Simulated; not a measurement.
**ZnSe (Stilleite): optical spectrum from first principles**

Aim: the dielectric function of ZnSe (Stilleite), and the optical constants that follow from it.

Calculated with an electronic-structure code; DFT, PBE, plane-wave PAW, default files, scalar-relativistic, independent-particle optical response without local fields.

**1. The starting structure**

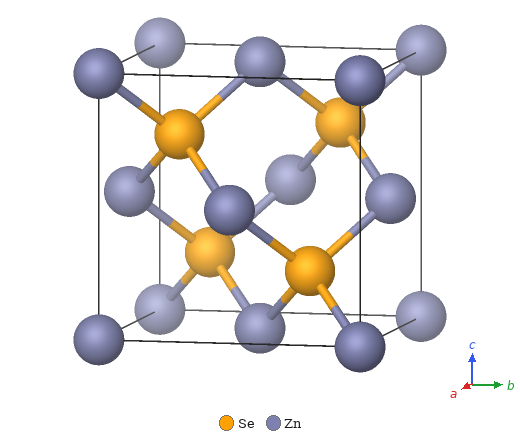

Start, viewed slightly off an axis; selenium orange, zinc blue. This picture shows the conventional cell, with its axes. Bonds to atoms that aren't drawn are left out. Some periodic images of atoms are drawn too.

**2. Ground state and bands**

First the ground state: is it a metal or has it a gap?

This step: DFT, PBE, plane-wave PAW, default files, scalar-relativistic, ground state.

input.yaml reads:

```yaml
crystal:
  lattice:
    - [0.0, 2.8338, 2.8338]
    - [2.8338, 0.0, 2.8338]
    - [2.8338, 2.8338, 0.0]
  atoms:
    - { symbol: Se, position: [0.75, 0.75, 0.75] }
    - { symbol: Zn, position: [0.0, 0.0, 0.0] }
kpoints:
  mp_grid: { grid: [7, 7, 7] }
  band_path:
    path:
      - [[0.0, 0.0, 0.0], [0.5, 0.0, 0.5], [0.5, 0.25, 0.75], [0.375, 0.375, 0.75], [0.0, 0.0, 0.0], [0.5, 0.5, 0.5], [0.625, 0.25, 0.625], [0.5, 0.25, 0.75], [0.5, 0.5, 0.5], [0.375, 0.375, 0.75]]
      - [[0.625, 0.25, 0.625], [0.5, 0.0, 0.5]]
    npoints: 5
scf:
  occupations: { method: fermi_dirac, width: 0.05 }
  n_extra_bands: 6
hamiltonian:
  xc: pbe
  pseudopotentials: { kind: paw }
output:
  forces: true
  stress: true
  populations: true
  write_bands: true
```

Run with:

```sh
> dft run input.yaml --threads 4 --pin off --max-ram 8192MiB --backend cpu --events-out ev --progress --plain --runs-dir out
```

Numbers of over 12 decimals in the logs are rounded to 6 here.

The program printed:

```text
scf.n_extra_bands = 6 over 14 filled bands (N_el = 28.0): the run solves 20 bands
Engine: dft, aarch64-unknown-linux-gnu
Pseudopotentials: kind: paw
Pseudopotential: Se, paw, valence charge 16, recommended cutoff 420 eV (normal), Se.paw
Pseudopotential: Zn, paw, valence charge 12, recommended cutoff 420 eV (normal), Zn.paw
Functional definition: PBE
  parameter kappa = 0.804
  parameter beta = 0.066725
  exchange = pbe_x(kappa = kappa, mu = beta*pi^2/3)
  correlation = pbe_c(beta = beta)
Crystal: 2 atoms, lattice volume = 45.513 Å³
Basis set: ecut = 420 eV, 893 PW (Γ), exchange–correlation on 54×54×54 points (8 copies of the dense FFT grid, shifted against one another)
Bands: 20, of which v1, the nominal top of the filled ones, is band 14 counted from 1 (13 counted from 0)
Symmetry: 24 space group operations
Space group: F-43m (ITA 216), of the structure as read, at distance tolerance 3.6e-5 Å
k-points: 20 of 343 (time reversal used)
Non-local potential: Se, projectors of the file, l = 0: 2, l = 1: 2, l = 2: 3, l = 3: 1
Non-local potential: Zn, projectors of the file, l = 0: 2, l = 1: 2, l = 2: 3, l = 3: 1
PAW form: soft (Blöchl's): semilocal exchange-correlation on the pseudo side does not see the compensation charge
PAW one-centre angular grid: Se, 590 points (default); XC on 64 Gauss nodes
PAW one-centre angular grid: Zn, 590 points (default); XC on 64 Gauss nodes
Initial density: superposition of atomic densities (neutral atoms: chi_scale 0, normalization atom), corrected by the library's trained network
Initial wavefunctions: pseudopotential atomic-orbital guess
Functional: x = pbe(κ = 0.804, μ = 0.219515), c = pbe(β = 0.066725)
SCF iter   1: F=—  HF=-8789.525099 eV  |F-HF|=—  |Δ(HF+E_count)|=         —  Δρ=7.46e-4  dr2=3.72e-4  ethr=1.77e-3  ⟨swp⟩=5.7  Hψ=1982  notcnv=0  defer=1
preconditioner: auto → none  [insulator: Δε(μ)=1.281 eV  Ē_g=13.616 eV  σ=0.050 eV  W_gap=1.00  n_scr=14 (ndim 8)  ℏωp=23.4 eV  f_vac=0.121  D(μ)=0.00/eV (n_scr^D=0)  ε∞_Penn≈3.9]
SCF iter   2: F=—  HF=-8789.524953 eV  |F-HF|=—  |Δ(HF+E_count)|=   1.46e-4  Δρ=4.41e-4  dr2=4.68e-5  ethr=1.33e-6  ⟨swp⟩=2.0  Hψ=836  notcnv=0  defer=8
SCF iter   3: F=—  HF=-8789.524963 eV  |F-HF|=—  |Δ(HF+E_count)|=   1.01e-5  Δρ=1.83e-4  dr2=8.51e-6  ethr=1.67e-7  ⟨swp⟩=2.0  Hψ=547  notcnv=0  defer=8
SCF iter   4: F=—  HF=-8789.524964 eV  |F-HF|=—  |Δ(HF+E_count)|=   9.35e-7  Δρ=7.59e-5  dr2=9.40e-7  ethr=3.04e-8  ⟨swp⟩=2.0  Hψ=530  notcnv=0  defer=8
SCF iter   5: F=—  HF=-8789.524968 eV  |F-HF|=—  |Δ(HF+E_count)|=   3.42e-6  Δρ=1.95e-5  dr2=2.26e-7  ethr=3.36e-9  ⟨swp⟩=2.0  Hψ=650  notcnv=0  defer=8
SCF iter   6: F=-8789.524968 eV  HF=-8789.524968 eV  |F-HF|=1.10e-8  |Δ(HF+E_count)|=   1.06e-7  Δρ=3.67e-6  dr2=4.56e-9  ethr=3.57e-10  ⟨swp⟩=7.7  Hψ=1859  notcnv=0
SCF 1 converged in 6 iterations: F = -8789.524968 eV  dr2 = 4.56e-9
  greatest PAW one-centre occupation: 1.000 electrons in one spin orbital (limit 2), on the Se atom at site 0 (counted from 0), in its partial waves of l = 2
NSCF: frozen V_eff on 52 k-points
SCF converged after 6 iterations
Free energy (F): -8789.524968 eV
Harris-Foulkes:  -8789.524968 eV  (|F-HF|=1.10e-8)
Internal energy: -8789.524968 eV  (E = F + TS)
E sigma→0 (E₀):  -8789.524968 eV
Entropy (-TS):   -0.000000 eV (-0.000 meV/atom)
Fermi energy:    7.453785 eV
--- Per-component energies (eV) ---
  E_band       = -381.409002
  E_kinetic    = 250.152173
  E_local      = -4390.952726  (includes V_loc(G=0)·N_el)
  E_nonlocal   = 18.354673
  E_hartree    = 2034.716427
  E_xc         = -241.518041
  E_vxc        = -150.311543  (∫ρ·V_xc dr)
  E_paw        = -3739.333740  (= ΣΔE_a)
  E_vpaw       = -178.084174  (= ΣTr[D̂ρ^β])
  E_aug_tail   = -0.000889  (compensation charges beyond the density's cutoff)
  E_ewald      = -2720.942845
  E_smearing   = -0.000000  (= −TS)
  E_closure    = -0.000000  (closes the sum)
  Σ components = -8789.524968   (vs F -8789.524968, Δ=0.00e0)
--- Forces (eV/Å), atoms counted from 1 ---
  atom   1  Se     0.00000000     0.00000000    -0.00000000
  atom   2  Zn    -0.00000000    -0.00000000     0.00000000
  max |Σ_I F_I| component: 1.90e-16 eV/Å
--- Stress (GPa, compression-positive) ---
        2.108644       0.000000       0.000000
        0.000000       2.108644       0.000000
       -0.000000       0.000000       2.108644
  P = ⅓ Tr σ = 2.1086 GPa (21.086 kbar)
--- Band table (eV; the first three rows and the last of 20) ---
  k-point 0: bands = [... 10 lower, 0.6112, 6.7794, 6.7794, 6.7794, 8.0671, 12.5895, 12.5895, 12.5895, ... 2 higher]
  k-point 1: bands = [... 10 lower, 0.6095, 5.2116, 6.5863, 6.5863, 9.1861, 12.5654, 12.9064, 12.9064, ... 2 higher]
  k-point 2: bands = [... 10 lower, 0.6134, 3.2817, 6.2101, 6.2101, 9.5137, 13.2614, 13.2614, 13.7637, ... 2 higher]
  k-point 19: bands = [... 10 lower, 0.8884, 2.0957, 3.7548, 4.6309, 11.3979, 12.6818, 14.1020, 15.0718, ... 2 higher]
--- Löwdin populations: 2 sites ---
  site symbol       q [e]
     0     Se     17.0402
     1     Zn     10.7632
  spilling = 0.007020 (of n_electrons = 28.000000)
```

It took 0.99 s on 4 threads of Arm Neoverse V2, shared host; peak memory 0.33 GiB.

Numbers from this step:

* free energy: -8789.5250 eV
* Fermi energy: 7.454 eV
* gap by band count: 1.288 eV
* electrons: 28
* symmetry operations: 24
* pressure: 2.109 GPa
* volume: 45.51 Å³
* gap on the path: 1.288 eV
* least direct gap on the path: 1.288 eV

There is a gap, 1.29 eV on the path, so no carriers' term is needed. The cell is left with a pressure of 2.1 GPa, as it stands unrelaxed at this level.

Electronic bands along the path, in eV, zero at the Fermi level; v1 is the highest filled band, c1 the lowest empty one:

```csv
point,v4,v3,v2,v1,c1,c2,c3,c4
Γ,-6.84,-0.67,-0.67,-0.67,0.61,5.14,5.14,5.14
X,-6.66,-5.42,-2.86,-2.86,2.31,2.79,10.05,10.58
W,-6.54,-5.36,-3.44,-3.34,4.81,4.88,6.29,7.04
K,-6.58,-5.39,-3.76,-2.47,2.91,4.92,8.37,8.60
Γ,-6.84,-0.67,-0.67,-0.67,0.61,5.14,5.14,5.14
L,-6.68,-5.90,-1.54,-1.54,1.87,5.71,5.71,7.89
U,-6.58,-5.39,-3.76,-2.47,2.91,4.92,8.37,8.60
W,-6.54,-5.36,-3.44,-3.34,4.81,4.88,6.29,7.04
L,-6.68,-5.90,-1.54,-1.54,1.87,5.71,5.71,7.89
K,-6.58,-5.39,-3.76,-2.47,2.91,4.92,8.37,8.60
jump to U,-6.58,-5.39,-3.76,-2.47,2.91,4.92,8.37,8.60
X,-6.66,-5.42,-2.86,-2.86,2.31,2.79,10.05,10.58
```

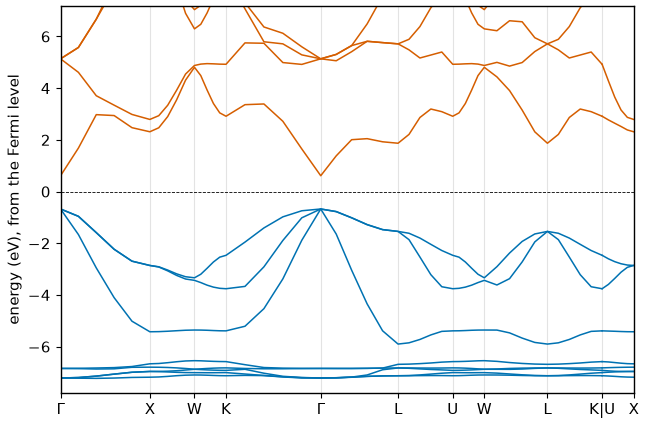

Electronic bands along the path; lines of filled and empty bands in two colours.

**3. Spectrum**

The spectrum is a sum over vertical transitions between filled and empty bands at the fixed density, so many empty bands are needed.

This step: DFT, PBE, plane-wave PAW, default files, scalar-relativistic, independent-particle optical response without local fields.

input.yaml, the sections that differ from step 2:

```yaml
kpoints:
  mp_grid: { grid: [7, 7, 7] }
scf:
  occupations: { method: fixed }
output:
  optics:
    e_range: [0, 14]
    de: 0.05
    sigma: 0.1
    nscf_kmesh: { grid: [8, 8, 8] }
    bands: { spectra_wanted_up_to: 14 }
# crystal, hamiltonian: as in step 2
```

The program printed:

```text
[...]
Crystal: 2 atoms, lattice volume = 45.513 Å³
Basis set: ecut = 420 eV, 893 PW (Γ)
Bands: 18, of which v1, the nominal top of the filled ones, is band 14 counted from 1 (13 counted from 0)
[... 1 set-up line as in the run before ...]
[...]
k-points: 20 of 343 (time reversal used)
[...]
SCF iter   1: F=—  HF=-8789.525158 eV  |F-HF|=—  |Δ(HF+E_count)|=         —  Δρ=7.59e-4  dr2=3.80e-4  ethr=1.77e-3  ⟨swp⟩=5.0  Hψ=1633  notcnv=0  defer=36
[...]
SCF iter   9: F=-8789.524996 eV  HF=-8789.524996 eV  |F-HF|=1.82e-12  |Δ(HF+E_count)|=  1.09e-11  Δρ=2.88e-8  dr2=3.36e-13  ethr=1.00e-12  ⟨swp⟩=4.8  Hψ=1281  notcnv=0
SCF 1 converged in 9 iterations: F = -8789.524996 eV  dr2 = 3.36e-13
[...]
NSCF: frozen V_eff on 29 k-points
output.optics: what the bands over the 30 summed would add to eps1, eps2 and the energy-loss function is held between a lower and an upper bound (8 Lanczos steps). eps1, eps2 and their loss function (loss_summed_bands) are given on every row as the summed bands alone make them. Along an axis, on a row where the two bounds hold the loss function to about 1 % of the greater of itself and 0.5 % of |1/eps|, its cell (loss_completed) is given, with the completed eps1 and eps2 that it is formed of (a cell that is left empty reads nan in the table and null in the record). The two bounds hold it so along every axis on all 281 rows up to 14.000 eV. [rest of the remark cut]
SCF converged after 9 iterations
Free energy (F): -8789.524996 eV
[...]
Internal energy: -8789.524996 eV  (E = F + TS)
E sigma→0 (E₀):  -8789.524996 eV
Fermi energy:    6.779393 eV
[...]
--- Band table (eV; the first three rows and the last of 20) ---
  k-point 0: bands = [... 10 lower, 0.6111, 6.7794, 6.7794, 6.7794, 8.0670, 12.5895, 12.5895, 12.5895]
  k-point 1: bands = [... 10 lower, 0.6095, 5.2115, 6.5863, 6.5863, 9.1860, 12.5654, 12.9064, 12.9064]
  k-point 2: bands = [... 10 lower, 0.6134, 3.2817, 6.2101, 6.2101, 9.5136, 13.2614, 13.2614, 13.7636]
  k-point 19: bands = [... 10 lower, 0.8883, 2.0957, 3.7547, 4.6309, 11.3979, 12.6817, 14.1019, 15.0717]
```

The job ended after 5.5 s (4 threads; peak memory 0.62 GiB).

Numbers from this step:

| Property | Result |
| --- | --- |
| electronic dielectric constant ε∞, mean over x, y and z (by symmetry where fewer were run) | 7.655 |
| absorption onset, first axis (α over 10⁴ cm⁻¹, or the direct gap if that lies higher) | 1.345 eV |
| main peak of Im epsilon, first axis | 5.385 eV |
| photocurrent from vertical transitions in a film 500 nm thick on a perfect mirror (two passes), AM1.5G, no front reflection, all carriers collected | 33.67 mA/cm² |
| least direct gap on the mesh | 1.288 eV |
| bands summed | 30 |
| spectra valid up to | 23.84 eV |
| program's estimate of the k-sum error in Im epsilon | 0.19 % |
| electrons in the f-sum | 9.638 |

The Im ε, any direction has structure finer than the step of the table below, so its rows give means over 1 eV, whole bins alone (the curve runs from 0 to 14 eV). Peaks (eV: height): 5.4: 23.6, 7.0: 10.3.

Im ε, any direction against photon energy; means over each step:

```csv
photon energy (eV),"Im ε, any direction"
1,0.136
2,1.36
3,3.51
4,7.04
5,10.9
6,9.72
7,7.82
8,5.06
9,2.79
10,2.22
11,1.46
12,1.18
13,0.883
```

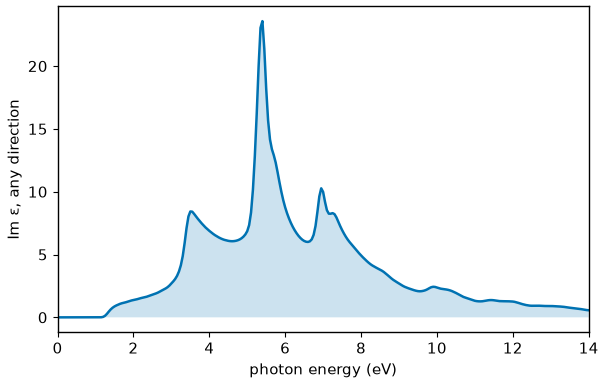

Im ε, any direction, plotted against photon energy.

Table of Re ε, any direction by photon energy:

```csv
photon energy (eV),"Re ε, any direction"
0,7.65
1,8.16
2,8.93
3,10.8
4,7.16
5,11.0
6,-2.55
7,-0.927
8,-3.12
9,-2.47
10,-1.48
11,-1.30
12,-0.920
13,-0.593
14,-0.412
```

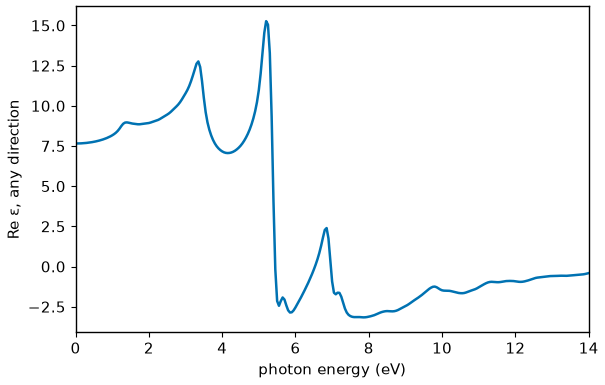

Re ε, any direction against photon energy.

Values under 1 per cm are given as 1. Absorption coefficient, any direction against photon energy:

```csv
photon energy (eV),"absorption coefficient, any direction (1/cm)"
0,1
1,1
2,46551
3,1.2e5
4,4.8e5
5,5.0e5
6,1.5e6
7,1.7e6
8,1.7e6
9,1.6e6
10,1.5e6
11,1.4e6
12,1.4e6
13,1.2e6
14,1.1e6
```

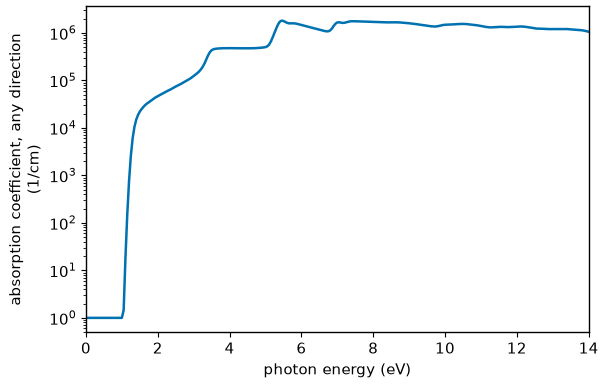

Absorption coefficient, any direction, plotted against photon energy.

Refractive index n and extinction k against photon energy:

```csv
photon energy (eV),n,k
0,2.77,0
1,2.86,0
2,3.00,0.230
3,3.31,0.407
4,2.92,1.18
5,3.46,0.992
6,1.81,2.41
7,2.13,2.34
8,1.16,2.12
9,0.771,1.75
10,0.812,1.46
11,0.526,1.25
12,0.565,1.11
13,0.494,0.915
14,0.378,0.745
```

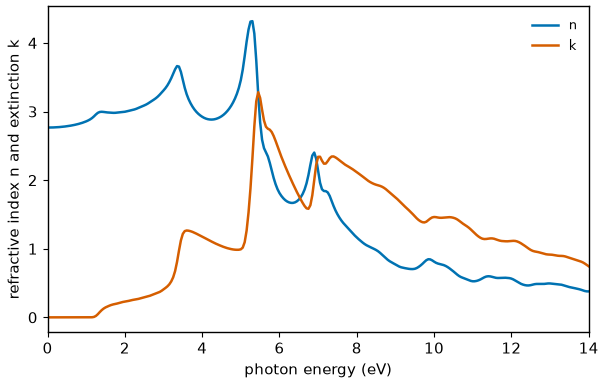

Refractive index n and extinction k against photon energy.

The loss function −Im 1/ε at q → 0, any direction by energy loss; read off at these points:

```csv
energy loss (eV),"loss function −Im 1/ε at q → 0, any direction"
1,0
2,0.0169
3,0.0218
4,0.0697
5,0.0409
6,0.105
7,0.0993
8,0.145
9,0.202
10,0.303
11,0.386
12,0.518
13,0.773
14,1.16
```

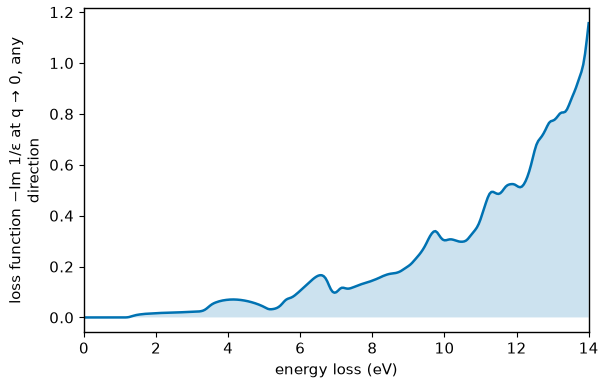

Loss function −Im 1/ε at q → 0, any direction against energy loss.

At chosen wavelengths:

```csv
wavelength (nm),n,k,R (%),1/α
1064,2.91,0.003,23.9,30 µm
800,2.99,0.159,25.0,401 nm
532,3.05,0.267,25.9,159 nm
405,3.35,0.434,29.9,74 nm
365,3.66,0.962,35.3,30 nm
248,3.46,0.992,33.7,20 nm
193,1.68,1.858,36.8,8.3 nm
```

Rows near the edge hang on the gap, which this functional as a rule makes too small, and phonon-assisted absorption is left out.

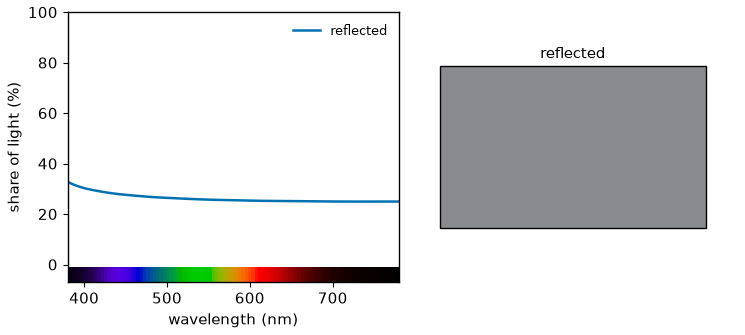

Light reflected across the visible range, with the colour that it makes of daylight (sRGB).

A polished face would reflect 26 % of daylight and look grey (CIE x = 0.306, y = 0.321 under D65).

The f-sum over the summed bands holds 9.6 of the cell's 28 electrons outside the frozen cores, 12 of which lie in bands more than 12 eV below the Fermi level, whose transitions come at higher energies. Up to 14 eV the strength has a mean oscillator energy of 5.8 eV, close to the main peak.

**4. Summary of results**

| Item | Value |
| --- | --- |
| gap on the path | 1.29 eV |
| least direct gap on the path | 1.29 eV |
| electronic dielectric constant ε∞, mean over x, y and z (by symmetry where fewer were run) (independent particles) | 7.65 |
| absorption onset, first axis (α over 10⁴ cm⁻¹, or the direct gap if that lies higher) | 1.34 eV |
| main peak of Im epsilon, first axis | 5.38 eV |
| photocurrent from vertical transitions in a film 500 nm thick on a perfect mirror (two passes), AM1.5G, no front reflection, all carriers collected | 33.7 mA/cm² |

What this shows: At this level (PBE, independent particles) ZnSe has ε∞ = 7.65 and n = 2.82 at 1550 nm; absorption sets in near 1.3 eV, and Im ε peaks at 5.4 eV. The gap on the path is direct, 1.29 eV. The absorption coefficient passes 10⁴ cm⁻¹ at 1.34 eV, in the infrared, so it absorbs across the visible. Distinct maxima of Im ε, read by a parabola through the highest points, lie at 3.52 eV (8.5), 5.38 eV (24) and 6.96 eV (10). The f-sum over the summed bands holds 9.6 of the cell's 28 electrons outside the frozen cores, 12 of which lie in bands more than 12 eV below the Fermi level, whose transitions come at higher energies. Up to 14 eV the strength has a mean oscillator energy of 5.8 eV, close to the main peak. A polished face would reflect 26 % of daylight and look grey (CIE x = 0.306, y = 0.321 under D65). Excitons and phonon-assisted transitions are missing, and so are local fields; PBE gaps are as a rule too small, which pulls the onset down and ε∞ up. In the base run ε includes the program's bounded estimate of what the bands above those summed add.

[Logs are printed without paths, hosts, clocks, repeated set-up lines and the standing remarks that a program may print on its own settings, such as how far it seeks lower states.]

[Hosts, paths, dates, database ids (printed as entryN), source tags and the programs' standing remarks are cut or masked in the printed files.]
